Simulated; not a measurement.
# One crystal, many levels of theory: ZrS3 (layers cut from the bulk crystal)

Wanted: a ladder of band gaps for ZrS3 (layers cut from the bulk crystal), cheapest first.

Method: density functionals, hybrids and G0W0, plane waves, PAW.

## Step 1: Set-up

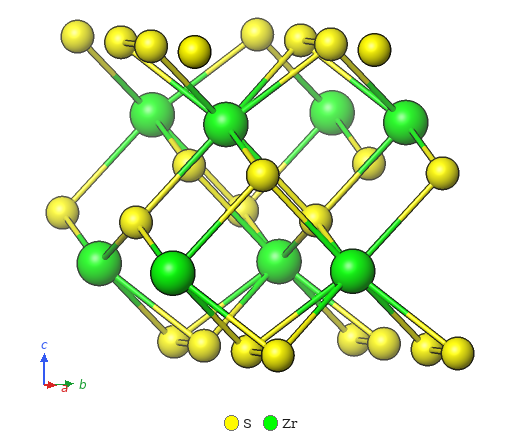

The cell as given, from the side, with the c axis up (sulfur yellow, zirconium green). 2×2×1 cells are drawn. Bonds to atoms that aren't drawn are left out.

The cell holds 8 atoms: 6 S and 2 Zr. Its edges and angles: a = 5.109 Å, b = 3.612 Å, c = 35.000 Å, α = 90.0°, β = 90.0°, γ = 90.0°. It derives from ZrS3. Vacuum lies along c.

The structure was relaxed with PBE-D3(BJ). At the settings of the band run the largest force is still 0.11 eV/Å. The runs that relaxed it are not among those shown. The Coulomb interaction is cut off across the vacuum.

## Step 2: PBE on the 4×6×1 mesh

The cheap functional maps the bands first; the places of the edges decide which points the dearer methods must see.

This step: DFT, PBE, plane waves, PAW; PAW set soft_1.

Input file input.yaml:

```yaml
crystal:
  lattice:
    - [5.1089150974, 0.0, 0.0]
    - [0.0, 3.6117255699, 0.0]
    - [0.0, 0.0, 35.0]
  atoms:
    - { symbol: S, position: [0.8797050405, 0.75, 0.4157872515] }
    - { symbol: S, position: [0.4714491674, 0.75, 0.4158064238] }
    - { symbol: Zr, position: [0.6756376397, 0.25, 0.4605983688] }
    - { symbol: S, position: [0.175629567, 0.25, 0.4859499107] }
    - { symbol: S, position: [0.675641243, 0.75, 0.5140500893] }
    - { symbol: Zr, position: [0.1756331703, 0.75, 0.5394016312] }
    - { symbol: S, position: [0.3798216426, 0.25, 0.5841935762] }
    - { symbol: S, position: [0.9715657695, 0.25, 0.5842127485] }
  periodic: [true, true, false]
kpoints:
  mp_grid: { grid: [4, 6, 1] }
  band_path:
    path: [[0, 0, 0], [0.5, 0, 0], [0.5, 0.5, 0], [0, 0.5, 0], [0, 0, 0]]
    npoints: 10
hamiltonian:
  xc: pbe
  pseudopotentials: { kind: paw, paw: { folder: soft_1 } }
scf:
  occupations: { method: fermi_dirac, width: 0.02 }
  n_extra_bands: 6
output:
  eigenvalues: true
  forces: true
  stress: true
  write_density: true
  write_potential: true
  elf: true
  volumetric_format: npy
```

On the command line:

```
> dft run input.yaml --threads 4 --pin off --max-ram 17510MiB --backend cpu --events-out ev --progress --plain --runs-dir out
```

Numbers of over 12 decimals in the logs are rounded to 6 here.

Log:

```text
scf.n_extra_bands = 6 over 30 filled bands (N_el = 60.0): the run solves 36 bands
Engine: dft, aarch64-unknown-linux-gnu
Pseudopotentials: kind: paw
Pseudopotential: S, paw, valence charge 6, recommended cutoff 420 eV (normal), soft_1/S.paw
Pseudopotential: Zr, paw, valence charge 12, recommended cutoff 420 eV (normal), soft_1/Zr.paw
Functional definition: PBE
  parameter kappa = 0.804
  parameter beta = 0.066725
  exchange = pbe_x(kappa = kappa, mu = beta*pi^2/3)
  correlation = pbe_c(beta = beta)
Crystal: 8 atoms, lattice volume = 645.820 Å³
Basis set: ecut = 420 eV, 12585 PW (Γ), exchange–correlation on 72×50×480 points (8 copies of the dense FFT grid, shifted against one another)
Bands: 36, of which v1, the nominal top of the filled ones, is band 30 counted from 1 (29 counted from 0)
Symmetry: 4 space group operations
Space group: P21/m (ITA 11), of the structure as read, at distance tolerance 8.6e-5 Å
k-points: 12 of 24
Non-local potential: S, projectors of the file, l = 0: 2, l = 1: 2, l = 2: 1
Non-local potential: Zr, projectors of the file, l = 0: 3, l = 1: 2, l = 2: 2, l = 3: 1
PAW form: soft (Blöchl's): semilocal exchange-correlation on the pseudo side does not see the compensation charge
PAW one-centre angular grid: S, 110 points (default); XC on 64 Gauss nodes
PAW one-centre angular grid: Zr, 590 points (default); XC on 64 Gauss nodes
Initial density: superposition of atomic densities (neutral atoms: chi_scale 0, normalization atom)
Initial wavefunctions: pseudopotential atomic-orbital guess
Functional: x = pbe(κ = 0.804, μ = 0.219515), c = pbe(β = 0.066725)
SCF iter   1: F=—  HF=-13791.268452 eV  |F-HF|=—  |Δ(HF+E_count)|=         —  Δρ=2.28e-2  dr2=5.03e0  ethr=3.10e-3  ⟨swp⟩=12.6  Hψ=3249  notcnv=0
preconditioner: auto → Resta (q_TF=auto, 1.836 Å⁻¹)  ε∞=2.3  [insulator: Δε(μ)=1.434 eV  Ē_g=8.572 eV  σ=0.020 eV  W_gap=1.00  n_scr=64 (ndim 8)  ℏωp=9.7 eV  f_vac=0.718  D(μ)=0.00/eV (n_scr^D=0)  ε∞_Penn≈2.3  vacuum switching on, ρ_ref=5.3e-3 e/Å³]
SCF iter   2: F=—  HF=-13789.968775 eV  |F-HF|=—  |Δ(HF+E_count)|=    1.30e0  Δρ=9.84e-3  dr2=4.92e-1  ethr=3.10e-3  ⟨swp⟩=5.1  Hψ=1276  notcnv=0  defer=19
SCF iter   3: F=—  HF=-13789.905831 eV  |F-HF|=—  |Δ(HF+E_count)|=   6.29e-2  Δρ=4.27e-3  dr2=1.06e-1  ethr=8.20e-4  ⟨swp⟩=3.9  Hψ=829  notcnv=0  defer=19
SCF iter   4: F=—  HF=-13789.904592 eV  |F-HF|=—  |Δ(HF+E_count)|=   1.24e-3  Δρ=1.26e-3  dr2=3.26e-2  ethr=1.77e-4  ⟨swp⟩=4.1  Hψ=982  notcnv=0  defer=19
SCF iter   5: F=—  HF=-13789.902128 eV  |F-HF|=—  |Δ(HF+E_count)|=   2.46e-3  Δρ=5.98e-4  dr2=5.72e-3  ethr=5.43e-5  ⟨swp⟩=4.7  Hψ=943  notcnv=0  defer=19
SCF iter   6: F=—  HF=-13789.901598 eV  |F-HF|=—  |Δ(HF+E_count)|=   5.30e-4  Δρ=2.05e-4  dr2=2.23e-4  ethr=9.53e-6  ⟨swp⟩=2.7  Hψ=752  notcnv=0  defer=19
SCF iter   7: F=—  HF=-13789.901768 eV  |F-HF|=—  |Δ(HF+E_count)|=   1.70e-4  Δρ=4.29e-5  dr2=1.54e-5  ethr=3.72e-7  ⟨swp⟩=3.1  Hψ=981  notcnv=0  defer=19
SCF iter   8: F=—  HF=-13789.901648 eV  |F-HF|=—  |Δ(HF+E_count)|=   1.19e-4  Δρ=1.36e-5  dr2=1.14e-6  ethr=2.56e-8  ⟨swp⟩=3.2  Hψ=944  notcnv=0  defer=19
SCF iter   9: F=-13789.901649 eV  HF=-13789.901649 eV  |F-HF|=1.46e-8  |Δ(HF+E_count)|=   3.01e-7  Δρ=2.57e-6  dr2=5.55e-8  ethr=1.67e-10  ⟨swp⟩=27.1  Hψ=5912  notcnv=0
SCF 1 converged in 9 iterations: F = -13789.901649 eV  dr2 = 5.55e-8
[...]
NSCF: frozen V_eff on 41 k-points
SCF converged after 9 iterations
Free energy (F): -13789.901649 eV
Harris-Foulkes:  -13789.901649 eV  (|F-HF|=1.46e-8)
Internal energy: -13789.901649 eV  (E = F + TS)
E sigma→0 (E₀):  -13789.901649 eV
Fermi energy:    -5.410695 eV
--- Per-component energies (eV) ---
  E_band       = -1101.695834
  E_kinetic    = 1268.734271
  E_local      = -113368.423390  (includes V_loc(G=0)·N_el)
  E_nonlocal   = 353.819243
  E_hartree    = 55877.468892
  E_xc         = -845.371976
  E_vxc        = -865.063914  (∫ρ·V_xc dr)
  E_paw        = -9578.107900  (= ΣΔE_a)
  E_vpaw       = -245.697685  (= ΣTr[D̂ρ^β])
  E_aug_tail   = -0.000048  (compensation charges beyond the density's cutoff)
  E_ewald      = 52501.979258
  E_smearing   = -0.000000  (= −TS)
  E_closure    = 0.000000  (closes the sum)
  Σ components = -13789.901649   (vs F -13789.901649, Δ=0.00e0)
--- Forces (eV/Å), atoms counted from 1 ---
  atom   1  S     -0.01926571     0.00000000    -0.11041077
  atom   2  S      0.01939982    -0.00000000    -0.11108018
  atom   3  Zr    -0.00016702     0.00000000    -0.08083077
  atom   4  S      0.00005783    -0.00000000    -0.01703810
  atom   5  S     -0.00005783     0.00000000     0.01703810
  atom   6  Zr     0.00016702    -0.00000000     0.08083077
  atom   7  S     -0.01939982     0.00000000     0.11108018
  atom   8  S      0.01926571    -0.00000000     0.11041077
  max |Σ_I F_I| component: 0.00e0 eV/Å
--- 2D stress c σ (N/m, compression-positive) ---
        2.201871      -0.000000       0.000000
       -0.000000       2.257237       0.000000
        0.000000       0.000000       0.000000
  P = ½ c Tr σ = 2.2296 N/m
--- Band table (eV; the first three rows and the last of 12) ---
  k-point 0: bands = [... 26 lower, -6.3305, -6.2796, -6.0650, -6.0522, -4.8686, -4.3433, -2.4911, -2.4803, ... 2 higher]
  k-point 1: bands = [... 26 lower, -6.7294, -6.4971, -6.4209, -6.3845, -4.1905, -3.6827, -2.4846, -2.2759, ... 2 higher]
  k-point 2: bands = [... 26 lower, -7.3611, -7.3353, -6.6920, -6.5969, -3.1266, -2.9776, -2.4177, -2.1744, ... 2 higher]
  k-point 11: bands = [... 26 lower, -7.4905, -7.4905, -6.9408, -6.9408, -4.2198, -4.2198, -2.6963, -2.6963, ... 2 higher]
```

Elapsed: 15 s, on 4 threads of Arm Neoverse V2, shared host; peak memory 1.1 GiB.

This step gave:

* filled bands: 30
* gap: 1.086 eV
* valence top at: k = (0.200, 0.000, 0.000)
* conduction bottom at: Γ
* least direct gap: 1.179 eV
* cell height: 35 Å
* thickness between outer atoms: 5.895 Å
* ionisation potential (top face): 5.955 eV
* electron affinity (top face): 4.869 eV

The gap is indirect, with the least direct gap 0.09 eV higher.

## Step 3: PBE+SOC on the 4×6×1 mesh

Spin-orbit coupling can split or shift the edges; a non-collinear run measures by how much.

This step: DFT, PBE with spin-orbit coupling, plane waves, PAW; PAW set soft_1.

input.yaml: that of step 2 with these lines changed.

```diff
@@ -22,6 +22,9 @@
   xc: pbe
-  pseudopotentials: { kind: paw, paw: { folder: soft_1 } }
+  pseudopotentials: { kind: paw_fr, paw: { folder: soft_1 } }
 scf:
   occupations: { method: fermi_dirac, width: 0.02 }
-  n_extra_bands: 6
+  n_extra_bands: 12
+magnetization:
+  noncollinear: true
+  spin_orbit: true
 output:
@@ -30,5 +33 @@
   stress: true
-  write_density: true
-  write_potential: true
-  elf: true
-  volumetric_format: npy
```

Log:

```text
[...]
non-collinear run that drives no moment, with spin-orbit: no starting moment large enough to seed its density (crystal.atoms[].spin), no starting occupations that ask for one, no magnetisation constraint and no magnetic field, so the semilocal B_xc is pinned to zero
Crystal: 8 atoms, lattice volume = 645.820 Å³
Basis set: ecut = 420 eV, 12585 PW (Γ), exchange–correlation on 72×50×480 points (8 copies of the dense FFT grid, shifted against one another)
Bands: 72, of which v1, the nominal top of the filled ones, is band 60 counted from 1 (59 counted from 0)
Symmetry: 4 space group operations + 4 with time reversal
[...]
k-points: 12 of 24
Projection manifold: j_resolved (fully-relativistic pseudo-atomic orbitals)
[...]
atom   4  S      0.00005924    -0.00000000    -0.01665848
  atom   5  S     -0.00005924     0.00000000     0.01665848
  atom   6  Zr     0.00016591    -0.00000000     0.08064012
  atom   7  S     -0.01831429     0.00000000     0.11092343
  atom   8  S      0.01817690    -0.00000000     0.11025702
  max |Σ_I F_I| component: 1.39e-17 eV/Å
--- 2D stress c σ (N/m, compression-positive) ---
        2.204570      -0.000000       0.000000
       -0.000000       2.252278       0.000000
        0.000000       0.000000       0.000000
  P = ½ c Tr σ = 2.2284 N/m
--- Band table (eV; the first three rows and the last of 12) ---
  k-point 0: bands = [... 56 lower, -6.0877, -6.0877, -6.0258, -6.0258, -4.8674, -4.8674, -4.3423, -4.3423, ... 8 higher]
  k-point 1: bands = [... 56 lower, -6.4292, -6.4292, -6.3742, -6.3742, -4.1898, -4.1898, -3.6822, -3.6822, ... 8 higher]
  k-point 2: bands = [... 56 lower, -6.6917, -6.6917, -6.5947, -6.5947, -3.1282, -3.1282, -2.9759, -2.9759, ... 8 higher]
  k-point 11: bands = [... 56 lower, -6.9401, -6.9401, -6.9401, -6.9401, -4.2196, -4.2196, -4.2196, -4.2196, ... 8 higher]
[key lines of the parts left out:]
SCF converged after 10 iterations
Magnetization: |M| = 0.0000 μB,  M = (+0.0000, +0.0000, +0.0000) μB
Free energy (F): -13791.645451 eV
Fermi energy:    -5.408780 eV
```

Wall time 2.3 min (4 threads); peak memory 3.2 GiB.

This step gave:

```yaml
filled_bands: 60
gap: 1.085 eV
valence_top_at: k = (0.200, 0.000, 0.000)
conduction_bottom_at: Γ
least_direct_gap: 1.158 eV
cell_height: 35 Å
thickness_between_outer_atoms: 5.895 Å
ionisation_potential_top_face: 5.952 eV
electron_affinity_top_face: 4.867 eV
```

The gap is that of PBE.

## Step 4: HSE06 on the 2×4×1 mesh

The screened hybrid is the usual rung above semilocal functionals: a quarter of exact exchange, cut off beyond a few ångström.

This step: DFT, HSE06, plane waves, PAW; PAW set soft_1.

input.yaml: that of step 3 with these lines changed.

```diff
@@ -16,18 +16,20 @@
 kpoints:
-  mp_grid: { grid: [4, 6, 1] }
+  mp_grid: { grid: [2, 4, 1] }
   band_path:
-    path: [[0, 0, 0], [0.5, 0, 0], [0.5, 0.5, 0], [0, 0.5, 0], [0, 0, 0]]
-    npoints: 10
+    path:
+      - [0.0, 0.0, 0.0]
+      - [0.5, 0.0, 0.0]
+      - [0.5, 0.5, 0.0]
+      - [0.0, 0.5, 0.0]
+      - [0.2, 0.0, 0.0]
+      - [0.1, 0.0, 0.0]
+    npoints: 1
 hamiltonian:
-  xc: pbe
-  pseudopotentials: { kind: paw_fr, paw: { folder: soft_1 } }
+  xc: hse06
+  pseudopotentials: { kind: paw, paw: { folder: soft_1 } }
 scf:
-  occupations: { method: fermi_dirac, width: 0.02 }
-  n_extra_bands: 12
-magnetization:
-  noncollinear: true
-  spin_orbit: true
+  occupations: { method: fixed }
+  n_extra_bands: 6
+  convergence: { dr2_threshold: 1.0e-10 }
 output:
   eigenvalues: true
-  forces: true
-  stress: true
```

Log:

```text
[...]
exact exchange: scf.exx.singularity resolves to wigner_seitz, which cuts the screened interaction at the faces of the exchange supercell's Wigner-Seitz cell, so that each pair interacts once, at the shortest of its separations (the periodic images that this leaves out come, for a point-like exchange hole, to about 0.002 eV on a filled level). The cut falls within the interaction's reach, and what an exchange supercel [...]
[...]
k-point 0: bands = [... 26 lower, -7.0075, -6.9175, -6.7355, -6.6820, -4.6256, -4.0204, -2.1932, -2.1140, ... 2 higher]
  k-point 1: bands = [... 26 lower, -7.7816, -7.6171, -7.2683, -7.2439, -3.2870, -2.8925, -2.0263, -1.8860, ... 2 higher]
  k-point 2: bands = [... 26 lower, -8.4319, -8.4319, -7.4582, -7.4582, -2.2273, -2.2273, -1.8271, -1.8271, ... 2 higher]
  k-point 5: bands = [... 26 lower, -8.2806, -8.2806, -7.6775, -7.6775, -3.7705, -3.7705, -2.3753, -2.3753, ... 2 higher]
  the weakly bound empty levels are not read free of the cell's end (exact_exchange)
[key lines of the parts left out:]
Free energy (F): -13798.011546 eV
Fermi energy:    -6.681966 eV
```

The job ended after 2.8 min (4 threads; peak memory 8.9 GiB; 10 min of CPU time).

Numbers from this step:

```
gap                             : 1.965 eV
valence top at                  : k = (0.200, 0.000, 0.000)
conduction bottom at            : Γ
least direct gap                : 2.056 eV
ionisation potential (top face) : 6.591 eV
electron affinity (top face)    : 4.626 eV
```

The gap stands +0.88 eV against PBE.

## Step 5: PBE0 on the 2×4×1 mesh

PBE0 differs from HSE06 by long-range exchange, so the pair shows what that tail is worth.

This step: DFT, PBE0, plane waves, PAW; PAW set soft_1.

input.yaml: that of step 4 with these lines changed.

```diff
@@ -27,3 +27,3 @@
 hamiltonian:
-  xc: hse06
+  xc: pbe0
   pseudopotentials: { kind: paw, paw: { folder: soft_1 } }
@@ -32,4 +32,7 @@
   n_extra_bands: 6
-  convergence: { dr2_threshold: 1.0e-10 }
 output:
   eigenvalues: true
+  write_density: true
+  write_potential: true
+  elf: true
+  volumetric_format: npy
```

Log:

```text
[...]
Crystal: 8 atoms, lattice volume = 645.820 Å³
Basis set: ecut = 420 eV, 12585 PW (Γ)
Bands: 36, of which v1, the nominal top of the filled ones, is band 30 counted from 1 (29 counted from 0)
Symmetry: 4 space group operations
[...]
k-points: 6 of 8
[...]
SCF iter   7: F=-13789.645366 eV  HF=-13789.645412 eV  |F-HF|=4.65e-5  |Δ(HF+E_count)|=   3.68e-4  Δρ=1.06e-4  dr2=8.39e-5  ethr=1.37e-6  ⟨swp⟩=4.3  Hψ=705  notcnv=0
[...]
k-point 0: bands = [... 26 lower, -7.3931, -7.2974, -7.1056, -7.0522, -4.2727, -3.6632, -1.8404, -1.7528, ... 2 higher]
  k-point 1: bands = [... 26 lower, -8.1725, -8.0003, -7.6574, -7.6320, -2.9226, -2.5247, -1.6674, -1.5251, ... 2 higher]
  k-point 2: bands = [... 26 lower, -8.8245, -8.8245, -7.8466, -7.8466, -1.8666, -1.8666, -1.4515, -1.4515, ... 2 higher]
  k-point 5: bands = [... 26 lower, -8.6722, -8.6722, -8.0679, -8.0679, -3.4009, -3.4009, -2.0143, -2.0143, ... 2 higher]
  the weakly bound empty levels are not read free of the cell's end (exact_exchange)
[key lines of the parts left out:]
Free energy (F): -13798.626023 eV
Fermi energy:    -7.052207 eV
```

It took 3.3 min on 4 threads; peak memory 8.9 GiB.

This step gave:

- gap: 2.677 eV
- valence top at: k = (0.200, 0.000, 0.000)
- conduction bottom at: Γ
- least direct gap: 2.779 eV
- ionisation potential (top face): 6.950 eV
- electron affinity (top face): 4.273 eV

The gap stands +1.59 eV against PBE.

[end of part 1 of 2]

[Paths, hosts, dates, memory and timing lines, banners, echoed tables and standing remarks are left out of the program output.]

[Logs are printed without paths, hosts, clocks, repeated set-up lines and the standing remarks that a program may print on its own settings, such as how far it seeks lower states.]

[Runs of the session that timed out or met a known fault of the program may be left out.]

[Cells called generated may have been cut or substituted from an entry of the Crystallography Open Database or the Materials Project.]

[Hosts, paths, dates, database ids (printed as entryN), source tags and the programs' standing remarks are cut or masked in the printed files.]
